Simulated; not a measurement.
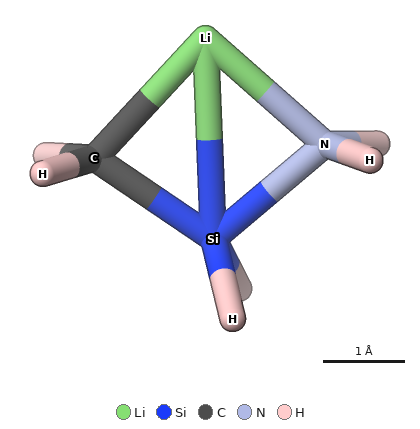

*The structure (stick view, seen at a tilt). Sticks mark near contacts.*

Run report: CH6LiNSi, single-point calculation

The run: single-point calculation of CH6LiNSi. Method and program: RKS r2SCAN-D4/def2-TZVPP.

The geometry comes from this level: PBE0-D4/def2-TZVP.

**Input**
```yaml
crystal:
  periodic: [false, false, false]
  atoms:
    - {symbol: Li, position_ang: [-0.340872, 0.732654, 1.628395]}
    - {symbol: Si, position_ang: [-0.432204, -0.112295, -0.745817]}
    - {symbol: C, position_ang: [-0.715389, -1.076652, 0.741318]}
    - {symbol: N, position_ang: [-0.039607, 1.584929, -0.152710]}
    - {symbol: H, position_ang: [0.764069, -0.448308, -1.579416]}
    - {symbol: H, position_ang: [-1.725325, -1.474514, 0.853371]}
    - {symbol: H, position_ang: [-1.608614, 0.126617, -1.638137]}
    - {symbol: H, position_ang: [0.016733, -1.862244, 0.936685]}
    - {symbol: H, position_ang: [0.889911, 1.891452, -0.417185]}
    - {symbol: H, position_ang: [-0.677246, 2.287156, -0.510336]}
basis:
  gaussian: {orbitals: def2-TZVPP}
hamiltonian: {xc: r2scan, dispersion: d4}
```

Launch command:
```bash
dft run in.yaml --threads 2 --pin off --events-out ev --progress --plain --max-ram 4352MiB
```

**The program's output**
```
Functional definition: r2SCAN
  name "r2SCAN"
  cite "Furness, Kaplan, Ning, Perdew & Sun, J. Phys. Chem. Lett. 11, 8208 (2020) doi:10.1021/acs.jpclett.0c02405"
  cite "Furness, Kaplan, Ning, Perdew & Sun, J. Phys. Chem. Lett. 11, 9248 (2020) doi:10.1021/acs.jpclett.0c03077"
  parent r2scan
  parameter k0 = 0.174
  parameter k1 = 0.065
  parameter a1 = 4.9479
  exchange = r2scan_x(k0 = k0, k1 = k1, a1 = a1)
  correlation = r2scan_c
1122 factors; their error is unknown
mean field evaluation 1: about -10689.4999 eV, gradient 9.0e1 eV
mean field evaluation 2: about -10639.2057 eV, gradient 1.4e2 eV
mean field evaluation 4: about -10706.7276 eV, gradient 1.2e1 eV
mean field evaluation 8: about -10707.0294 eV, gradient 2.9e-1 eV
mean field evaluation 16: about -10707.0062 eV, gradient 1.3e-4 eV
mean field -10707.00617304 eV, -393.4752193897 hartree, gradient 3.9e-5 eV, S^2 0.000000; 0 other end points of the search recorded, 0 dependent functions left out
reference -10707.00619414 eV, -393.4752201654 hartree; 18, 18 occupied and 189, 189 virtual orbitals, 1122 factors
Total energy: -10707.05002558 eV, -393.4768309411 hartree
```

**Results in brief**

| quantity | value |
| --- | --- |
| outcome | converged |
| total energy | −10707.0500 eV |
| mean-field energy | −10707.0062 eV |
| dispersion energy | −0.0438 eV |
| SCF solution under orbital rotations | stable |
| hardware | 2 threads of Arm Neoverse V1, 23 GiB of memory available, shared host |
| wall time | 5.5 s (CPU time 10 s) |
| peak memory | 0.25 GiB |
